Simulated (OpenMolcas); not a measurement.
# Multiconfigurational calculation for Pa⁴⁺

- system: Pa⁴⁺, among 8 point charges of −2 e at 2.6 Å, cube (Oh), whose field is part of the energies.
- method: state-averaged CASSCF, active space 1 electron in the shell 5f, basis ANO-RCC-VDZP, DKH2 scalar Hamiltonian, spin-orbit coupling by RASSI with atomic mean-field integrals (OpenMolcas)

Input file:
```
&GATEWAY
Coord
1

Pa 0.0 0.0 0.0
Basis=ANO-RCC-VDZP
Group=XYZ
NoMove
AngMom=0.0 0.0 0.0
AMFI
XField
4 Angstrom 0
1.501111 1.501111 1.501111 -2.000000
1.501111 1.501111 -1.501111 -2.000000
1.501111 -1.501111 1.501111 -2.000000
1.501111 -1.501111 -1.501111 -2.000000
&SEWARD
&RASSCF
FileOrb=start.orb
Symmetry=2
Spin=2
nActEl=1 0 0
Inactive=21 22
Ras2=0 7
CIRoot=7 7 1
SDav=7
CIMx=300
Iter=120 100
PrWF=0.3
OrbListing=Nothing
MaxOrb=0
>>> COPY $Project.JobIph JOB001
&RASSI
NrOfJobIphs=1 7
1 2 3 4 5 6 7
IphNames
JOB001
EJob
SpinOrbit
DIPRint=1.0
SOCoupling=1000.0
Subsets=2
Property=9
'ANGMOM' 1 'ANGMOM' 2 'ANGMOM' 3 'MLTPL  1' 1 'MLTPL  1' 2 'MLTPL  1' 3
'AMFI' 1 'AMFI' 2 'AMFI' 3
SOProperty=3
'ANGMOM' 1 'ANGMOM' 2 'ANGMOM' 3
```

The file start.orb holds starting orbitals from an earlier step. A driver script formed the levels outside the program, from RASSI's spin-orbit matrix and the active-space energies, averaged over the components of each term or state.

Hardware: 1 thread of Arm Neoverse V1, 24 GiB of memory available, shared host.

Command:
```bash
OMP_NUM_THREADS=1 MOLCAS_MEM=2252 MOLCAS_PROJECT=a pymolcas a.inp > a.log  # once for each step of the input, in one work folder
```

Output (extracts):
```
--- SEWARD ---
Basis set label: PA.ANO-RCC...8S7P5D3F1G.

      Electronic valence basis set:
      ------------------
      Associated Effective Charge  91.000000 au
      Associated Actual Charge     91.000000 au
      Nuclear Model: Point charge

      Shell  nPrim  nBasis  Cartesian Spherical Contaminant
         s      27       8        X
         p      24       7        X
         d      18       5                 X
         f      14       3                 X
         g       6       1                 X
                  Relativistic Douglas-Kroll-Hess integrals:
                    - DKH order of Hamiltonian: 2
                    - DKH order of Properties : 0
                  Atomic mean-field integrals
--- RASSCF ---
Wave function specifications:
      -----------------------------

      Number of closed shell electrons          86
      Number of electrons in active shells       1
      Max number of holes in RAS1 space          0
      Max nr of electrons in RAS3 space          0
      Number of inactive orbitals               43
      Number of active orbitals                  7
      Number of secondary orbitals              34
      Spin quantum number                      0.5
      State symmetry                             2
Orbital specifications:
      -----------------------

      Symmetry species                           1   2
                                                ag  au
      Frozen orbitals                            0   0
      Inactive orbitals                         21  22
      Active orbitals                            0   7
      RAS1 orbitals                              0   0
      RAS2 orbitals                              0   7
      RAS3 orbitals                              0   0
      Secondary orbitals                        21  13
      Deleted orbitals                           0   0
      Number of basis functions                 42  42
      Number of CSFs                             7
      Number of root(s) required                 7
      Iter CI   SX   CI       RASSCF       Energy    max ROT     max BLB   max BLB  Level Ln srch  Step   QN
          iter iter root      energy       change     param      element    value   shift minimum  type update
 Nr of preliminary CI iterations:   1
      Total energies have been shifted. Add               -27000.00 au
        1   1    8    0  -188.36218902    0.00E+00   1.61E-01*  21  31 2  2.06E-01*  0.24   0.00    SX    NO
        2   1    7    0  -188.45017111   -8.80E-02* -1.94E-02   18  31 1  5.66E-02*  0.37   0.00    SX    NO
        3   1    7    0  -188.45399795   -3.83E-03* -3.54E-03   20  30 2  1.31E-02*  0.35   0.00    SX    NO
        4   1    7    0  -188.45424796   -2.50E-04* -1.37E-03   22  32 2  2.92E-03*  0.36   0.00    SX    NO
        5   1    6    0  -188.45427051   -2.26E-05*  5.23E-04   20  30 2  1.21E-03*  0.36   1.28    QN   YES
        6   1    5    0  -188.45427387   -3.36E-06* -1.13E-04   22  26 2 -2.71E-04*  0.36   1.07    QN   YES
        7   1    5    0  -188.45427401   -1.45E-07* -7.54E-05   22  26 2 -1.10E-04*  0.36   1.67    LS   YES
        8   1    5    0  -188.45427404   -2.79E-08* -2.92E-05   22  32 2 -8.11E-05   0.36   1.01    QN   YES
        9   1    4    0  -188.45427405   -8.63E-09  -4.79E-06   20  30 2 -1.07E-05   0.36   1.16    QN   YES
      Convergence after  9 iterations
       10   1    4    0  -188.45427405   -2.29E-10  -4.79E-06   22  39 2 -2.17E-06   0.36   1.16    QN   YES
      Natural orbitals and occupation numbers for root  1
      sym 2:   0.000000   0.000000   0.000000   0.000000   0.000000  -0.000000   1.000000
      Natural orbitals and occupation numbers for root  2
      sym 2:   0.000000   0.000000   1.000000   0.000000   0.000000   0.000000  -0.000000
      Natural orbitals and occupation numbers for root  3
      sym 2:  -0.000000   0.000000  -0.000000   1.000000   0.000000  -0.000000   0.000000
::    RASSCF root number  1 Total energy: -27188.45723357
::    RASSCF root number  2 Total energy: -27188.45723357
::    RASSCF root number  3 Total energy: -27188.45723357
::    RASSCF root number  4 Total energy: -27188.45419462
::    RASSCF root number  5 Total energy: -27188.45419462
::    RASSCF root number  6 Total energy: -27188.45419462
::    RASSCF root number  7 Total energy: -27188.44563378
--- RASSI ---
SPIN-FREE ENERGIES:
  (Shifted by EMIN (a.u.) =     -27188.4572335731)

 SF State       Relative EMIN(au)   Rel lowest level(eV)    D:o, cm**(-1)      L_eff

     1             0.0000000000        0.0000000000              0.0000         3.0
     2             0.0000000000        0.0000000000              0.0000         3.0
     3             0.0000000000        0.0000000000              0.0000         3.0
     4             0.0030389566        0.0826942227            666.9739         3.0
     5             0.0030389566        0.0826942227            666.9739         3.0
     6             0.0030389566        0.0826942227            666.9739         3.0
     7             0.0115997910        0.3156463937           2545.8599         3.0
     Dipole printing threshold changed to   1.00000000E+00
Eigenvalues of complex Hamiltonian:
   -----------------------------------
  (Shifted by EMIN (a.u.) =     -27188.4572335731)

 SO State       Relative EMIN(au)   Rel lowest level(eV)    D:o, cm**(-1)     J-value

     1            -0.0154552905        0.0000000000              0.0000         1.7
     2            -0.0154552905        0.0000000003              0.0000         2.3
     3            -0.0154552905        0.0000000000              0.0000         1.6
     4            -0.0154552905        0.0000000003              0.0000         2.2
     5            -0.0106652782        0.1303428729           1051.2862         2.0
     6            -0.0106652782        0.1303428729           1051.2862         2.0
     7             0.0122357939        0.7535127932           6077.4905         2.8
     8             0.0122357939        0.7535127932           6077.4905         2.8
     9             0.0144506579        0.8137823134           6563.5970         2.6
    10             0.0144506579        0.8137823134           6563.5970         2.6
    11             0.0144506580        0.8137823137           6563.5970         2.9
    12             0.0144506580        0.8137823137           6563.5970         2.9
    13             0.0211554103        0.9962279181           8035.1200         2.8
    14             0.0211554103        0.9962279181           8035.1200         2.8
Weights of the five most important spin-orbit-free states for each spin-orbit state.

 SO State  Total energy (au)           Spin-free states, spin, and weights
 -------------------------------------------------------------------------------------------------------
    1        -0.015455       1 0.5  0.3753    3 0.5  0.1713    2 0.5  0.1411    4 0.5  0.1201    6 0.5  0.1080
    2        -0.015455       2 0.5  0.3116    3 0.5  0.3004    5 0.5  0.1275    6 0.5  0.0969    4 0.5  0.0877
    3        -0.015455       1 0.5  0.3815    3 0.5  0.1578    2 0.5  0.1485    4 0.5  0.1194    6 0.5  0.1116
    4        -0.015455       2 0.5  0.3158    3 0.5  0.2876    5 0.5  0.1235    6 0.5  0.0997    4 0.5  0.0890
    5        -0.010665       7 0.5  0.3003    6 0.5  0.2332    4 0.5  0.2332    5 0.5  0.2332    3 0.5  0.0000
    6        -0.010665       7 0.5  0.3003    6 0.5  0.2332    4 0.5  0.2332    5 0.5  0.2332    3 0.5  0.0000
    7         0.012236       1 0.5  0.3333    3 0.5  0.3333    2 0.5  0.3333    6 0.5  0.0000    5 0.5  0.0000
    8         0.012236       1 0.5  0.3333    3 0.5  0.3333    2 0.5  0.3333    6 0.5  0.0000    5 0.5  0.0000
    9         0.014451       5 0.5  0.2752    6 0.5  0.2268    4 0.5  0.1858    2 0.5  0.1445    3 0.5  0.1348
   10         0.014451       5 0.5  0.2759    6 0.5  0.2259    4 0.5  0.1859    2 0.5  0.1447    3 0.5  0.1340
   11         0.014451       4 0.5  0.2726    6 0.5  0.2326    5 0.5  0.1826    1 0.5  0.1747    3 0.5  0.0741
   12         0.014451       4 0.5  0.2728    6 0.5  0.2317    5 0.5  0.1833    1 0.5  0.1752    3 0.5  0.0734
```

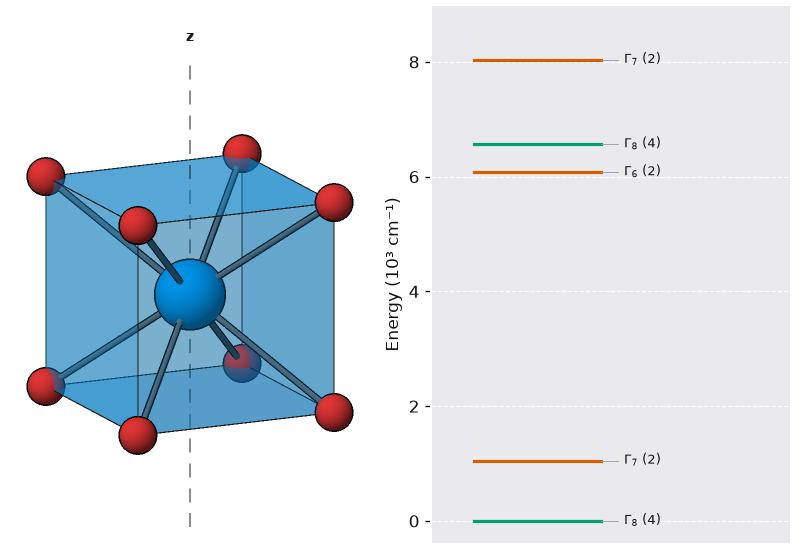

Figure 1. Pa⁴⁺ (5f) among 8 point charges of −2 e at 2.6 Å, arranged as: cube (Oh), with its levels. Labels give the representation in O, Td, D4 or D3 as the site allows (double group for half-integer spin) where it could be assigned and, in brackets, the degeneracy; spin-free states, where drawn, share the zero of the spin-orbit levels. The ground level is Γ₈, 4-fold degenerate, 100 % from states of spin multiplicity 2, effective J = 2.50, with |mJ| = 1/2 the largest share (50 %). The next level lies at 1,050 cm⁻¹ (Γ₇). The lowest J multiplet spreads over 1,050 cm⁻¹.

Results in brief:

- outcome: converged
- energy of the lowest spin-free term: −27188.45723 hartree
- energy of the lowest spin-orbit level: −27188.47269 hartree
- largest spread among components of a term: 0.0 cm⁻¹
- wall time: 2.4 s

Notes:

Limits: point charges have no covalency.
